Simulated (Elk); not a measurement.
## Optical spectrum of RbBr, level by level

Aim: to see which settings the spectrum of RbBr depends on, and what each costs. The cell comes from an older database entry, whose edges can differ from later determinations, mostly by under a per cent.

Main program and level: Elk 11.2.3 (patched build); DFT, PBE, all-electron APW+lo, Dirac cores, scalar-relativistic bands, independent-particle optical response without local fields.

The database entry behind the starting cell differs from later determinations by our own check (about 0.5 % short), so it need not match the best structure at ambient conditions.

**1. Set-up**

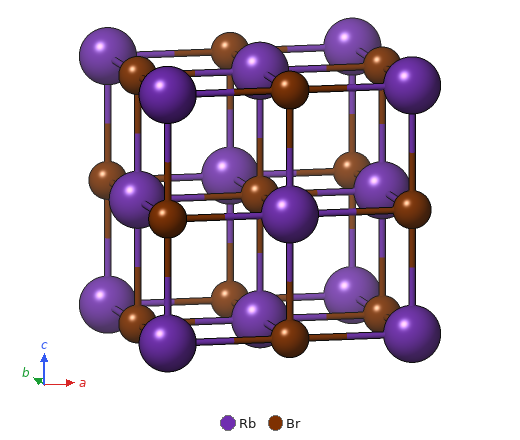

The cell as given, slightly off an axis (rubidium purple, bromine brown). This picture shows the conventional cell, with its axes. Some periodic images of atoms are drawn too.

**2. Ground state**

The self-consistent density comes first; it also tells whether there is a gap, which decides the occupations and the need for a Drude term.

This step: DFT, PBE, all-electron APW+lo, Dirac cores, scalar-relativistic bands, ground state (Elk 11.2.3 (patched build)).

File elk.in:

```
tasks
  0
  120

xctype
  20

nempty
  14

lorbcnd
  .true.

rgkmax
  7.0

swidth
  0.0018375

maxscl
  100

epsengy
  1e-05

sppath
  './'

avec
  0.000000000000 6.476091429093 6.476091429093
  6.476091429093 0.000000000000 6.476091429093
  6.476091429093 6.476091429093 0.000000000000

atoms
  2
  'Rb.in'
  1
  0.000000000000 0.000000000000 0.000000000000   0.000 0.000 0.000
  'Br.in'
  1
  0.500000000000 0.500000000000 0.500000000000   0.000 0.000 0.000

ngridk
  9 9 9
```

On the command line:

```
$ OMP_NUM_THREADS=4 elk
```

Numbers of over 12 decimals in the logs are rounded to 6 here.

Output:

```text
┌─────────────────────────┐
│ Elk code version 11.2.3 │
└─────────────────────────┘

All units are atomic (Hartree, Bohr, etc.)

┌─────────────────────────────────────────────────┐
│ Ground-state run starting from atomic densities │
└─────────────────────────────────────────────────┘

Lattice vectors :
   0.000000000       6.476091429       6.476091429
   6.476091429       0.000000000       6.476091429
   6.476091429       6.476091429       0.000000000

Reciprocal lattice vectors :
 -0.4851062849      0.4851062849      0.4851062849
[...]
Charges :
 core                        :    46.00000000
 valence                     :    26.00000000
 interstitial                :    3.072015539
 muffin-tins (core leakage)
  species : 1 (Rb)
   atom 1                    :    35.40331500     (  0.9265765969E-04)
  species : 2 (Br)
   atom 1                    :    33.52466946     (  0.2297303294E-04)
 total in muffin-tins        :    68.92798446
 total calculated charge     :    71.99989627
 total charge                :    72.00000000
 error                       :   0.1037325494E-03

┌──────────────────────────────┐
│ Self-consistent loop stopped │
└──────────────────────────────┘

Wrote STATE.OUT
[key lines of the parts left out:]
total energy                :     -5588.2556195938
```

The job ended after 11 s (4 threads of Arm Neoverse V1, shared host; peak memory 0.11 GiB).

This step gave:

| Property | Result |
| --- | --- |
| total energy | -5588 Ha |
| Fermi energy | 0.7081 eV |
| DOS at the Fermi level | 2.00e-9 states/eV/cell |
| gap on the k-mesh | 4.382 eV |
| direct gap on the mesh | 4.382 eV |

There is a gap, 4.38 eV on this mesh (points off the mesh can give less), so no carriers' term is needed.

**3. Independent particles**

The spectrum is a sum over vertical transitions between filled and empty bands at the fixed density, so many empty bands are needed.

This step: DFT, PBE, all-electron APW+lo, Dirac cores, scalar-relativistic bands, independent-particle optical response without local fields (Elk 11.2.3 (patched build)).

elk.in: that of step 2 with these lines changed.

```diff
@@ -1,4 +1,6 @@
 tasks
-  0
-  120
+  121
+
+optcomp
+  1 1
 
@@ -17,9 +19,7 @@
 swidth
-  0.0018375
+  0.0055124
 
-maxscl
-  100
-
-epsengy
-  1e-05
+wplot
+  400 100 0
+  0.0 0.80849
```

On the command line:

```
$ OMP_NUM_THREADS=4 elk
```

Output:

```text
┌─────────────────────────────────┐
│ Elk code version 11.2.3 started │
└─────────────────────────────────┘

Info(readinput): the functional depends on the density's gradient
 muffin-tin radial points multiplied by    2.00000
 (not where nrmtscf is given)

┌────────────────────┐
│ Current task : 121 │
└────────────────────┘

Info(dielectric):
 dielectric tensor written to EPSILON_ij.OUT
 optical conductivity written to SIGMA_ij.OUT
 for components
  i = 1, j = 1

┌──────────────────┐
│ Elk code stopped │
└──────────────────┘
```

The job ended after 1.3 s (4 threads; peak memory 0.04 GiB).

This step gave:

| Item | Value |
| --- | --- |
| electronic dielectric constant ε∞, mean over x, y and z (by symmetry where fewer were run) | 2.772 |
| main peak of Im epsilon, first axis | 7.199 eV |

The Im ε, E ∥ x has structure finer than the step of the table below, so its rows give means over 2 eV, whole bins alone (the curve runs from 0 to 21.9 eV). Peaks (eV: height): 7.2: 4.06, 9.3: 3.99, 14.8: 2.13, 17.5: 1.95, 19.8: 1.58.

Values under the direct gap are tails of Lorentzian lines. Table of Im ε, E ∥ x by photon energy; means over each step:

| photon energy (eV) | Im ε, E ∥ x |
| --- | --- |
| 2 | 0.0189 |
| 4 | 0.195 |
| 6 | 1.82 |
| 8 | 2.69 |
| 10 | 2.55 |
| 12 | 0.896 |
| 14 | 1.26 |
| 16 | 1.37 |
| 18 | 1.55 |
| 20 | 1.03 |

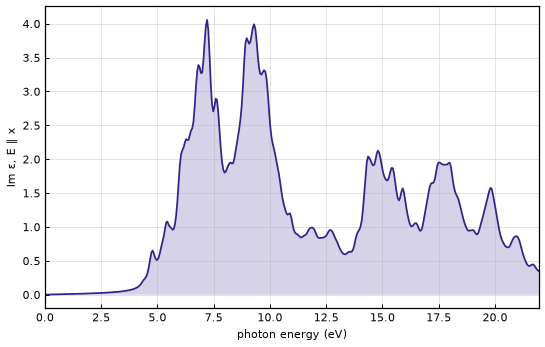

Im ε, E ∥ x against photon energy.

**4. RPA with local fields**

Local fields let the induced charge screen the field inside the cell, which as a rule lowers ε, most along directions where the density is uneven.

This step: DFT, PBE, all-electron APW+lo, Dirac cores, scalar-relativistic bands, RPA, optical limit (Elk 11.2.3 (patched build)).

elk.in: that of step 3 with these lines changed.

```diff
@@ -1,3 +1,9 @@
 tasks
-  121
+  320
+
+fxctype
+  1
+
+gmaxrf
+  2.2
```

On the command line:

```
$ OMP_NUM_THREADS=4 elk
```

Output:

```text
┌─────────────────────────────────┐
│ Elk code version 11.2.3 started │
└─────────────────────────────────┘

Info(readinput): the functional depends on the density's gradient
 muffin-tin radial points multiplied by    2.00000
 (not where nrmtscf is given)

┌────────────────────┐
│ Current task : 320 │
└────────────────────┘

Info(tddftlr):
 Dielectric tensor written to EPSILON_TDDFT_ij.OUT
 Inverse written to EPSINV_TDDFT_ij.OUT
 Macroscopic part written to EPSM_TDDFT_ij.OUT
 for components
  i = 1, j = 1

 Faraday angle parameters Δδ and Δβ written to FARADAY.OUT
 MOKE Kerr angle written to KERR_TDDFT.OUT
 Magnetic linear dichroism (MLD) spectrum written to MLD.OUT

 Note that the q-vector is zero and therefore the head of the
 tensor is a 3 × 3 matrix and the wings are 3 × ngrf matrices

┌──────────────────┐
│ Elk code stopped │
└──────────────────┘
```

Run time: 13 min. Hardware: 4 threads; peak memory 0.38 GiB.

Read-outs, printed or worked out from the files:

- electronic dielectric constant ε∞, mean over x, y and z (by symmetry where fewer were run): 2.326
- main peak of Im epsilon, first axis: 7.274 eV

The runs together. The Im ε by photon energy; read off at these points:

| photon energy (eV) | base run | RPA with local fields |
| --- | --- | --- |
| 0.0 | 0 | - |
| 2.0 | 0.0177 | 0.0124 |
| 4.0 | 0.0903 | 0.0664 |
| 6.0 | 1.93 | 1.21 |
| 7.2 | 4.05 | 2.67 |
| 7.3 | 3.64 | 2.80 |
| 8.0 | 1.81 | 1.28 |
| 9.3 | 3.99 | 2.22 |
| 10.0 | 2.54 | 2.59 |
| 12.0 | 0.938 | 0.896 |
| 14.0 | 0.985 | 0.398 |
| 14.8 | 2.12 | 0.776 |
| 16.0 | 1.41 | 1.30 |
| 17.5 | 1.95 | 0.973 |
| 18.0 | 1.93 | 0.987 |
| 20.0 | 1.31 | 0.761 |

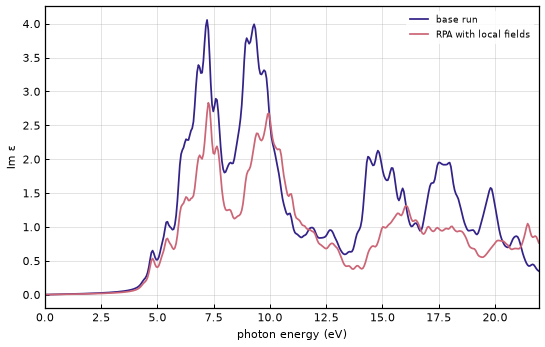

Im ε, plotted against photon energy.

ε∞ goes from 2.77 to 2.33 and the main peak goes from 7.20 to 7.27 eV, at 66 times the base run's time with the bands' step included (this step alone took 13 min, against 1.3 s).

**5. ALDA kernel**

The adiabatic LDA kernel adds short-range exchange and correlation to the response; in crystals it binds no excitons.

This step: DFT, PBE, all-electron APW+lo, Dirac cores, scalar-relativistic bands, linear-response TDDFT with the ALDA kernel, optical limit (Elk 11.2.3 (patched build)).

elk.in: that of step 4 with these lines changed.

```diff
@@ -4,3 +4,3 @@
 fxctype
-  1
+  3
```

On the command line:

```
$ OMP_NUM_THREADS=4 elk
```

Output:

```text
┌─────────────────────────────────┐
│ Elk code version 11.2.3 started │
└─────────────────────────────────┘

Info(readinput): the functional depends on the density's gradient
 muffin-tin radial points multiplied by    2.00000
 (not where nrmtscf is given)

┌────────────────────┐
│ Current task : 320 │
└────────────────────┘

Info(tddftlr):
 Dielectric tensor written to EPSILON_TDDFT_ij.OUT
 Inverse written to EPSINV_TDDFT_ij.OUT
 Macroscopic part written to EPSM_TDDFT_ij.OUT
 for components
  i = 1, j = 1

 Faraday angle parameters Δδ and Δβ written to FARADAY.OUT
 MOKE Kerr angle written to KERR_TDDFT.OUT
 Magnetic linear dichroism (MLD) spectrum written to MLD.OUT

 Note that the q-vector is zero and therefore the head of the
 tensor is a 3 × 3 matrix and the wings are 3 × ngrf matrices

┌──────────────────┐
│ Elk code stopped │
└──────────────────┘
```

It took 11 min on 4 threads; peak memory 0.38 GiB.

Numbers from this step:

* electronic dielectric constant ε∞, mean over x, y and z (by symmetry where fewer were run): 2.479
* main peak of Im epsilon, first axis: 7.200 eV

The Im ε has structure finer than the step of the table below, so its rows give means over 1 eV, whole bins alone (the curve runs from 0.0550 to 21.9 eV). Peaks (eV: height): RPA with local fields 7.3: 2.83, 10.0: 2.68, 16.1: 1.31, 21.5: 1.05; ALDA kernel 7.2: 3.21, 9.4: 2.92, 15.6: 1.49, 21.4: 1.12.

The runs together. The Im ε by photon energy; means over each step:

| photon energy (eV) | RPA with local fields | ALDA kernel |
| --- | --- | --- |
| 1 | 0.00545 | 0.00663 |
| 2 | 0.0126 | 0.0154 |
| 3 | 0.0254 | 0.0316 |
| 4 | 0.0872 | 0.112 |
| 5 | 0.518 | 0.697 |
| 6 | 1.09 | 1.51 |
| 7 | 2.11 | 2.58 |
| 8 | 1.52 | 1.50 |
| 9 | 1.74 | 2.22 |
| 10 | 2.34 | 2.45 |
| 11 | 1.37 | 1.15 |
| 12 | 0.856 | 0.746 |
| 13 | 0.615 | 0.611 |
| 14 | 0.458 | 0.570 |
| 15 | 0.911 | 1.24 |
| 16 | 1.19 | 1.29 |
| 17 | 0.970 | 0.900 |
| 18 | 0.961 | 0.959 |
| 19 | 0.704 | 0.726 |
| 20 | 0.721 | 0.823 |
| 21 | 0.761 | 0.820 |

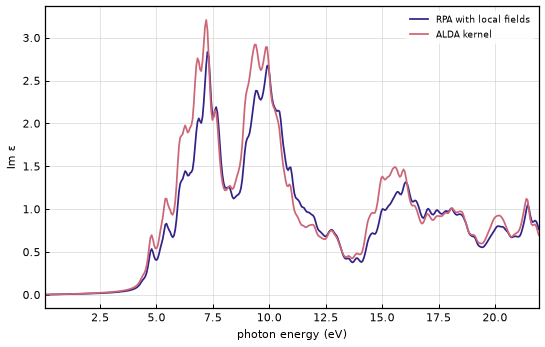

Im ε against photon energy.

Against “RPA with local fields”: ε∞ goes from 2.33 to 2.48 and the main peak goes from 7.27 to 7.20 eV, at about the same cost with the bands' step included (this step alone took 11 min, against 13 min).

**6. Cost and result**

Times include the step that made the bands; memory is that of the last step alone.

Times are for 4 threads of Arm Neoverse V1, shared host. The runs compared:

| no. | run | electronic dielectric constant ε∞, mean over x, y and z (by symmetry where fewer were run) | main peak of Im epsilon, first axis (eV) | time | memory (GiB) |
| --- | --- | --- | --- | --- | --- |
| 1 | independent particles | 2.772 | 7.199 | 12 s | 0.04 |
| 2 | RPA with local fields | 2.326 | 7.274 | 13 min | 0.38 |
| 3 | ALDA kernel | 2.479 | 7.200 | 11 min | 0.38 |

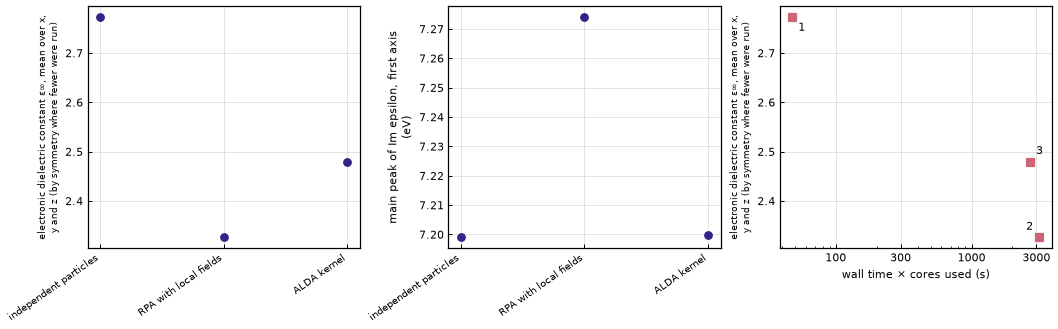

The series as plots; the last panel sets the first result against cost, with the runs numbered as in the table.

**7. Results**

| Property | Result |
| --- | --- |
| electronic dielectric constant ε∞, mean over x, y and z (by symmetry where fewer were run) (independent particles) | 2.77 |
| main peak of Im epsilon, first axis | 7.20 eV |

ε∞ moves most in “RPA with local fields” (-16 %) and “ALDA kernel, local fields included” (-11 %). On the mesh the gap is 4.38 eV and the least direct gap 4.38 eV. Across the runs of step 6 the electronic dielectric constant ε∞, mean over x, y and z (by symmetry where fewer were run) runs from 2.33 (RPA with local fields) to 2.77 (independent particles), while the wall time spans a factor of 66. In the base spectrum excitons and phonon-assisted transitions are missing, and so are local fields; PBE gaps are as a rule too small, which pulls the onset down and ε∞ up. The sum runs over mesh points, so small or evenly spaced maxima can still be ripples of the mesh.

[Machine, clock and banner lines and Python warnings are left out of the logs.]

[Logs are printed without paths, hosts, clocks, repeated set-up lines and the standing remarks that a program may print on its own settings, such as how far it seeks lower states.]

[Hosts, paths, dates, database ids (printed as entryN), source tags and the programs' standing remarks are cut or masked in the printed files.]
